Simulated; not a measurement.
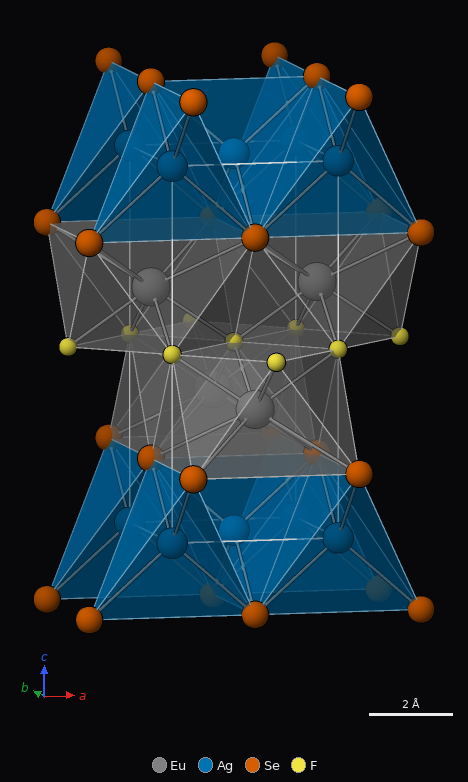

The structure (polyhedral view of the cell of the calculation, seen slightly off an axis; polyhedra are completed across the faces of the cell). An atom can appear more than once, as a periodic image.

Single-point calculation, with input and output: EuAgSeF (part 1 of 2)

The run: single-point calculation of EuAgSeF (P4/nmm, 8 atoms in the cell). Method and program: DFT PBEsol+U, scalar-relativistic, plane waves, PAW, Ueff = 6 eV on Eu f, spin-polarised.

The structure derives from an entry of the Crystallography Open Database. Figures and captions count atoms from 1; the log counts them from 0 in places.

**Input**
```yaml
crystal:
  lattice:
    - [4.16807126, 0.0, 0.0]
    - [0.0, 4.16807126, 0.0]
    - [0.0, 0.0, 9.24892492]
  atoms:
    - { symbol: Eu, position: [0.5, 0.0, 0.34758], spin: 7.0 }
    - { symbol: Eu, position: [0.0, 0.5, 0.65242], spin: 7.0 }
    - { symbol: Ag, position: [0.0, 0.0, 0.0] }
    - { symbol: Ag, position: [0.5, 0.5, 0.0] }
    - { symbol: Se, position: [0.0, 0.5, 0.1968] }
    - { symbol: Se, position: [0.5, 0.0, 0.8032] }
    - { symbol: F, position: [0.0, 0.0, 0.5] }
    - { symbol: F, position: [0.5, 0.5, 0.5] }
basis:
  ecutwfc: 420
kpoints:
  mp_grid: { grid: [4, 4, 2] }
hamiltonian:
  xc: pbesol
  hubbard: { sites: [{ species: Eu, l: f, u_eff: 6.0 }] }
scf:
  occupations: { method: gaussian, width: 0.1 }
  lower_state_search: "off"
output:
  forces: true
  stress: true
  eigenvalues: true
  populations: true
  hubbard: { sites: [{ species: Eu, l: f }] }
magnetization:
  spin_polarized: true
```

Run on 8 threads of Arm Neoverse V1, 24 GiB of memory available, shared host.

Launched with:
```bash
dft run input.yaml --threads 8 --pin off --max-ram 14336MiB --backend cpu --events-out ev --progress --plain --runs-dir out
```

**What the program printed**
```
Eu: projections on atomic orbitals take those of the free atom [Kr 4d10] 4f7 5s2 5p6 5d0 6s2, of charge +0.00 (hamiltonian.pseudopotentials.projection_atoms); the dataset's partial waves leave at most 1.0e-3 of an orbital's norm unspanned inside its sphere
Ag: projections on atomic orbitals take those of the free atom [Ar 3d10] 4s2 4p6 4d10 5s1, of charge +0.00 (hamiltonian.pseudopotentials.projection_atoms); the dataset's partial waves leave at most 1.2e-5 of an orbital's norm unspanned inside its sphere
Se: projections on atomic orbitals take those of the free atom [Ar] 3d10 4s2 4p4, of charge +0.00 (hamiltonian.pseudopotentials.projection_atoms); the dataset's partial waves leave at most 2.3e-6 of an orbital's norm unspanned inside its sphere
F: projections on atomic orbitals take those of the free atom [He] 2s2 2p5, of charge +0.00 (hamiltonian.pseudopotentials.projection_atoms); the dataset's partial waves leave at most 1.6e-8 of an orbital's norm unspanned inside its sphere
Engine: dft, aarch64-unknown-linux-gnu
Pseudopotentials: kind: paw
Pseudopotential: Eu, paw, valence charge 17, recommended cutoff 420 eV (normal), Eu.paw
Pseudopotential: Ag, paw, valence charge 19, recommended cutoff 420 eV (normal), Ag.paw
Pseudopotential: Se, paw, valence charge 16, recommended cutoff 420 eV (normal), Se.paw
Pseudopotential: F, paw, valence charge 7, recommended cutoff 420 eV (normal), F.paw
Functional definition: PBEsol
  exchange = pbesol_x
  correlation = pbesol_c
Crystal: 8 atoms, lattice volume = 160.680 Å³
Basis set: ecut = 420 eV, 3111 PW (Γ), exchange–correlation on 60×60×128 points (8 copies of the dense FFT grid, shifted against one another)
Bands: 80, of which v1, the nominal top of the filled ones, is band 59 counted from 1 (58 counted from 0)
Symmetry: 16 space group operations
Space group: P4/nmm (ITA 129), of the structure as read, at distance tolerance 5.4e-5 Å
Magnetic group: BNS 129.411 (UNI 1071), of the structure as read, at distance tolerance 5.4e-5 Å
k-points: 12 of 32
Non-local potential: Eu, projectors of the file, l = 0: 3, l = 1: 2, l = 2: 2, l = 3: 3
Non-local potential: Ag, projectors of the file, l = 0: 3, l = 1: 2, l = 2: 2, l = 3: 1
Non-local potential: Se, projectors of the file, l = 0: 2, l = 1: 2, l = 2: 3, l = 3: 1
Non-local potential: F, projectors of the file, l = 0: 2, l = 1: 2, l = 2: 1
PAW form: soft (Blöchl's): semilocal exchange-correlation on the pseudo side does not see the compensation charge
PAW frozen core: Eu, regenerated for the run's functional, and the local potential with it (the file was generated under x = pbe(κ = 0.804, μ = 0.2195149727645171), c = pbe(β = 0.06672455060314922))
PAW frozen core: Ag, regenerated for the run's functional, and the local potential with it (the file was generated under x = pbe(κ = 0.804, μ = 0.2195149727645171), c = pbe(β = 0.06672455060314922))
PAW frozen core: Se, regenerated for the run's functional, and the local potential with it (the file was generated under x = pbe(κ = 0.804, μ = 0.2195149727645171), c = pbe(β = 0.06672455060314922))
PAW frozen core: F, regenerated for the run's functional, and the local potential with it (the file was generated under x = pbe(κ = 0.804, μ = 0.2195149727645171), c = pbe(β = 0.06672455060314922))
PAW one-centre angular grid: Eu, 590 points (default); XC on 64 Gauss nodes
PAW one-centre angular grid: Ag, 590 points (default); XC on 64 Gauss nodes
PAW one-centre angular grid: Se, 590 points (default); XC on 64 Gauss nodes
PAW one-centre angular grid: F, 110 points (default); XC on 64 Gauss nodes
Initial density: superposition of atomic densities (chi_scale 0.1, normalization cell, long waves kept whole (reshape's long-wave potential 6.12 eV rms))
Starting moments: Σ|m| = 14 μB on 2 of 8 sites
Initial wavefunctions: pseudopotential atomic-orbital guess
Functional: x = pbesol(κ = 0.804, μ = 0.12345679012345678), c = pbesol(β = 0.046)
SCF iter   1: F=—  HF=-44960.519859 eV  |F-HF|=—  |Δ(HF+E_count)|=         —  Δρ=3.26e-1 (↑3.26e-1 ↓3.13e-1)  dr2=1.89e3  dr2_m=4.94e1  M=13.667 μB ∫|m|=14.130 μB  β_m=1.00  ethr=3.10e-3  ⟨swp⟩=11.6  Hψ=10245  notcnv=0
preconditioner: auto → Kerker (q_TF=auto, 2.591 Å⁻¹)  [metal: Δε(μ)=0.014 eV  Ē_g=15.466 eV  σ=0.100 eV  W_gap=0.08  n_scr=54 (ndim 8)  ℏωp=25.9 eV  f_vac=0.000  D(μ)=4.88/eV (n_scr^D=38)]
spin=Collinear: Kerker preconditioning applied to the charge; magnetization (m = ρ↑ − ρ↓) channel mixes plain (no charge-response kernel on spin).
SCF iter   2: F=—  HF=-44858.299279 eV  |F-HF|=—  |Δ(HF+E_count)|=    1.02e2  Δρ=3.70e-1 (↑3.70e-1 ↓1.02e-1)  dr2=7.19e2  dr2_m=4.30e1  M=6.198 μB ∫|m|=6.789 μB  β_m=0.30  ethr=3.10e-3  ⟨swp⟩=4.7  Hψ=6174  notcnv=0  defer=262
SCF iter   3: F=—  HF=-44866.537098 eV  |F-HF|=—  |Δ(HF+E_count)|=    8.24e0  Δρ=2.05e-1 (↑2.05e-1 ↓1.78e-1)  dr2=2.93e2  dr2_m=1.11e0  M=10.999 μB ∫|m|=11.085 μB  β_m=1.00  ethr=3.10e-3  ⟨swp⟩=7.2  Hψ=5828  notcnv=0  defer=179
SCF iter   4: F=—  HF=-44847.820931 eV  |F-HF|=—  |Δ(HF+E_count)|=    1.87e1  Δρ=2.11e-1 (↑2.11e-1 ↓1.19e-1)  dr2=6.44e1  dr2_m=3.59e1  M=14.000 μB ∫|m|=14.015 μB  β_m=1.00  ethr=3.10e-3  ⟨swp⟩=5.4  Hψ=4568  notcnv=0  defer=255
SCF iter   5: F=—  HF=-44881.494440 eV  |F-HF|=—  |Δ(HF+E_count)|=    3.37e1  Δρ=6.41e-1 (↑6.41e-1 ↓9.85e-2)  dr2=1.17e3  dr2_m=1.40e2  M=2.233 μB ∫|m|=3.116 μB  β_m=0.30  ethr=3.10e-3  ⟨swp⟩=8.2  Hψ=6187  notcnv=0  defer=237
SCF iter   6: F=—  HF=-44826.927443 eV  |F-HF|=—  |Δ(HF+E_count)|=    5.46e1  Δρ=8.00e-2 (↑6.39e-2 ↓8.00e-2)  dr2=3.42e1  dr2_m=4.78e0  M=12.587 μB ∫|m|=12.870 μB  β_m=1.00  ethr=3.10e-3  ⟨swp⟩=7.5  Hψ=5190  notcnv=0  defer=226
SCF iter   7: F=—  HF=-44825.076434 eV  |F-HF|=—  |Δ(HF+E_count)|=    1.85e0  Δρ=8.11e-2 (↑8.11e-2 ↓2.59e-2)  dr2=1.19e1  dr2_m=3.09e0  M=14.000 μB ∫|m|=14.271 μB  β_m=1.00  ethr=3.10e-3  ⟨swp⟩=8.4  Hψ=5275  notcnv=0  defer=238
SCF iter   8: F=—  HF=-44826.368315 eV  |F-HF|=—  |Δ(HF+E_count)|=    1.29e0  Δρ=3.00e-2 (↑3.00e-2 ↓1.76e-2)  dr2=4.30e0  dr2_m=1.97e-1  M=14.000 μB ∫|m|=14.281 μB  β_m=1.00  ethr=3.10e-3  ⟨swp⟩=8.4  Hψ=5428  notcnv=0  defer=237
SCF iter   9: F=—  HF=-44830.075232 eV  |F-HF|=—  |Δ(HF+E_count)|=    3.71e0  Δρ=1.94e-2 (↑1.94e-2 ↓8.27e-3)  dr2=2.44e0  dr2_m=8.39e-2  M=14.000 μB ∫|m|=14.230 μB  β_m=0.30  ethr=3.10e-3  ⟨swp⟩=6.6  Hψ=4616  notcnv=0  defer=234
Mixer restart at iter 9: flushing history
spin-set hold released at iteration 9 (site moments contracting): the magnetisation degrees of freedom join the quasi-Newton model from the next iteration; the mixer history was flushed
SCF iter  10: F=—  HF=-44831.429181 eV  |F-HF|=—  |Δ(HF+E_count)|=    1.35e0  Δρ=1.18e-2 (↑1.18e-2 ↓7.15e-3)  dr2=1.74e0  dr2_m=1.99e-2  M=14.000 μB ∫|m|=14.213 μB  β_m=0.59  ethr=2.07e-3  ⟨swp⟩=5.1  Hψ=3505  notcnv=0  defer=235
SCF iter  11: F=—  HF=-44832.625292 eV  |F-HF|=—  |Δ(HF+E_count)|=    1.20e0  Δρ=4.53e-3 (↑4.26e-3 ↓4.53e-3)  dr2=8.09e-1  dr2_m=1.53e-3  M=14.000 μB ∫|m|=14.202 μB  β_m=0.64  ethr=1.48e-3  ⟨swp⟩=5.6  Hψ=4007  notcnv=0  defer=235
SCF iter  12: F=—  HF=-44832.551642 eV  |F-HF|=—  |Δ(HF+E_count)|=   7.37e-2  Δρ=4.27e-3 (↑4.27e-3 ↓2.98e-3)  dr2=5.27e-1  dr2_m=4.30e-3  M=14.000 μB ∫|m|=14.192 μB  β_m=0.82  ethr=6.85e-4  ⟨swp⟩=5.0  Hψ=3043  notcnv=0  defer=233
SCF iter  13: F=—  HF=-44832.448840 eV  |F-HF|=—  |Δ(HF+E_count)|=   1.03e-1  Δρ=2.92e-3 (↑2.92e-3 ↓1.74e-3)  dr2=1.11e-1  dr2_m=3.91e-3  M=14.000 μB ∫|m|=14.206 μB  β_m=0.90  ethr=4.47e-4  ⟨swp⟩=5.2  Hψ=3007  notcnv=0  defer=233
SCF iter  14: F=—  HF=-44832.433622 eV  |F-HF|=—  |Δ(HF+E_count)|=   1.52e-2  Δρ=1.69e-3 (↑1.69e-3 ↓1.66e-3)  dr2=4.31e-2  dr2_m=9.72e-5  M=14.000 μB ∫|m|=14.202 μB  β_m=0.83  ethr=9.45e-5  ⟨swp⟩=4.0  Hψ=3692  notcnv=0  defer=231
SCF iter  15: F=—  HF=-44832.425067 eV  |F-HF|=—  |Δ(HF+E_count)|=   8.55e-3  Δρ=1.10e-3 (↑1.10e-3 ↓9.41e-4)  dr2=9.22e-3  dr2_m=4.63e-5  M=14.000 μB ∫|m|=14.205 μB  β_m=0.86  ethr=3.66e-5  ⟨swp⟩=3.7  Hψ=3142  notcnv=0  defer=234
SCF iter  16: F=—  HF=-44832.422705 eV  |F-HF|=—  |Δ(HF+E_count)|=   2.36e-3  Δρ=3.29e-4 (↑3.29e-4 ↓2.92e-4)  dr2=8.01e-4  dr2_m=4.33e-5  M=14.000 μB ∫|m|=14.205 μB  β_m=0.89  ethr=7.81e-6  ⟨swp⟩=2.6  Hψ=3337  notcnv=0  defer=235
SCF iter  17: F=—  HF=-44832.422727 eV  |F-HF|=—  |Δ(HF+E_count)|=   2.21e-5  Δρ=1.28e-4 (↑1.28e-4 ↓1.12e-4)  dr2=1.93e-4  dr2_m=2.52e-6  M=14.000 μB ∫|m|=14.205 μB  β_m=0.95  ethr=6.79e-7  ⟨swp⟩=2.3  Hψ=2529  notcnv=0  defer=235
SCF iter  18: F=—  HF=-44832.422730 eV  |F-HF|=—  |Δ(HF+E_count)|=   3.00e-6  Δρ=7.38e-5 (↑7.38e-5 ↓7.00e-5)  dr2=2.97e-5  dr2_m=1.62e-7  M=14.000 μB ∫|m|=14.206 μB  β_m=0.83  ethr=1.63e-7  ⟨swp⟩=2.2  Hψ=2772  notcnv=0  defer=234
SCF iter  19: F=—  HF=-44832.422726 eV  |F-HF|=—  |Δ(HF+E_count)|=   3.46e-6  Δρ=2.55e-5 (↑2.55e-5 ↓2.01e-5)  dr2=3.03e-6  dr2_m=2.06e-7  M=14.000 μB ∫|m|=14.206 μB  β_m=0.90  ethr=2.51e-8  ⟨swp⟩=2.0  Hψ=3135  notcnv=0  defer=234
SCF iter  20: F=—  HF=-44832.422727 eV  |F-HF|=—  |Δ(HF+E_count)|=   1.01e-6  Δρ=1.11e-5 (↑1.11e-5 ↓9.81e-6)  dr2=6.87e-7  dr2_m=2.00e-8  M=14.000 μB ∫|m|=14.206 μB  β_m=0.95  ethr=2.57e-9  ⟨swp⟩=2.0  Hψ=2959  notcnv=0  defer=234
SCF iter  21: F=—  HF=-44832.422728 eV  |F-HF|=—  |Δ(HF+E_count)|=   2.32e-7  Δρ=7.19e-6 (↑7.19e-6 ↓4.50e-6)  dr2=2.54e-7  dr2_m=1.04e-8  M=14.000 μB ∫|m|=14.206 μB  β_m=0.89  ethr=5.82e-10  ⟨swp⟩=2.0  Hψ=2991  notcnv=0  defer=234
iter 22 met the thresholds in force, and the SCF goes on: an eigenvalue changes by 0.82 meV, over its tolerance of 0.50 meV (output.eigenvalues, Limitations)
SCF iter  22: F=-44832.422727 eV  HF=-44832.422727 eV  |F-HF|=3.22e-8  |Δ(HF+E_count)|=   2.02e-8  Δρ=1.89e-6 (↑1.79e-6 ↓1.89e-6)  dr2=5.28e-8  dr2_m=1.65e-10  M=14.000 μB ∫|m|=14.206 μB  β_m=0.93  ethr=8.47e-11  ⟨swp⟩=16.5  Hψ=13152  notcnv=0
SCF iter  23: F=-44832.422727 eV  HF=-44832.422727 eV  |F-HF|=4.63e-9  |Δ(HF+E_count)|=  8.95e-10  Δρ=8.82e-7 (↑8.82e-7 ↓7.75e-7)  dr2=7.24e-9  dr2_m=1.40e-10  M=14.000 μB ∫|m|=14.206 μB  ethr=4.47e-11  ⟨swp⟩=2.5  Hψ=5675  notcnv=0
SCF 1 converged in 23 iterations: F = -44832.422727 eV  dr2 = 7.24e-9
  greatest PAW one-centre occupation: 1.001 electrons in one spin orbital (limit 2), on the Ag atom at site 3 (counted from 0), in its partial waves of l = 0
```

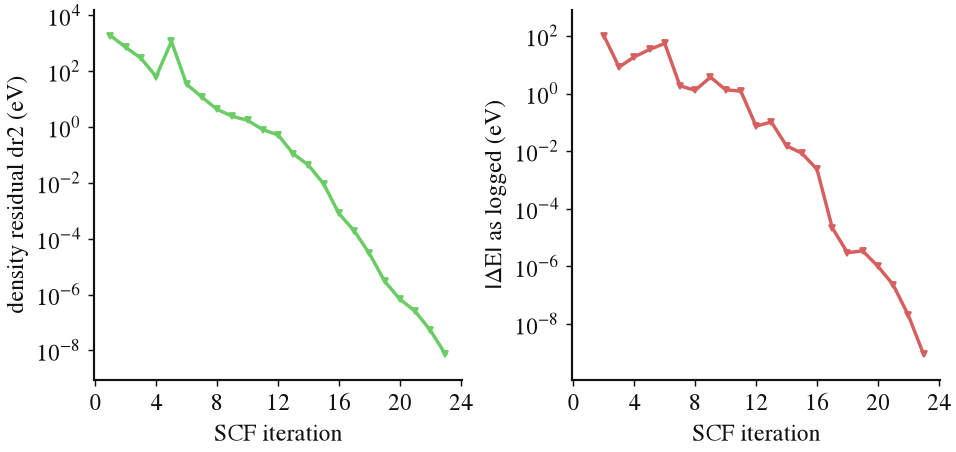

Convergence of the self-consistent field: density residual dr2 and size of the energy change against the SCF iteration. The residual comes down, with one marked jump up, by a factor of about 20, at step 5.

```
SCF converged after 23 iterations
an eigenvalue changed by more than its tolerance at an iteration that met the thresholds in force, so the SCF went on 1 time: the last check found none over its tolerance
Magnetization: 14.0000 μB (66.0000 up, 52.0000 down)
Absolute magnetization: 14.2034 μB (∫|ρ↑−ρ↓|, with the PAW one-centre terms)
Spin contamination: 0.0139 ħ² per cell (⟨S²⟩ above its minimum at these occupations)
Per-site moments (μB) at R_I (Å): [(6.7526541872135795, 1.0378714928357062), (6.7526541872135795, 1.0378714928357062), (-0.003829788673640747, 1.1413876048695881), (-0.0038297886736410767, 1.1413876048695881), (-0.022961044679645364, 1.1413876048695881), (-0.022961044679645715, 1.1413876048695881), (-0.00971966595503412, 1.0378714928357062), (-0.009719665955034434, 1.0378714928357062)]
Free energy (F): -44832.422727 eV
Harris-Foulkes:  -44832.422727 eV  (|F-HF|=4.63e-9)
Internal energy: -44832.422727 eV  (E = F + TS)
E sigma→0 (E₀):  -44832.422727 eV
Entropy (-TS):   -0.000000 eV (-0.000 meV/atom)
Fermi energy:    11.383112 eV
```

The PBEsol+U single point behind this (8 atoms in its input) took 14 s on 8 threads of Arm Neoverse V1. The machine was shared with other jobs. The program was a development build.
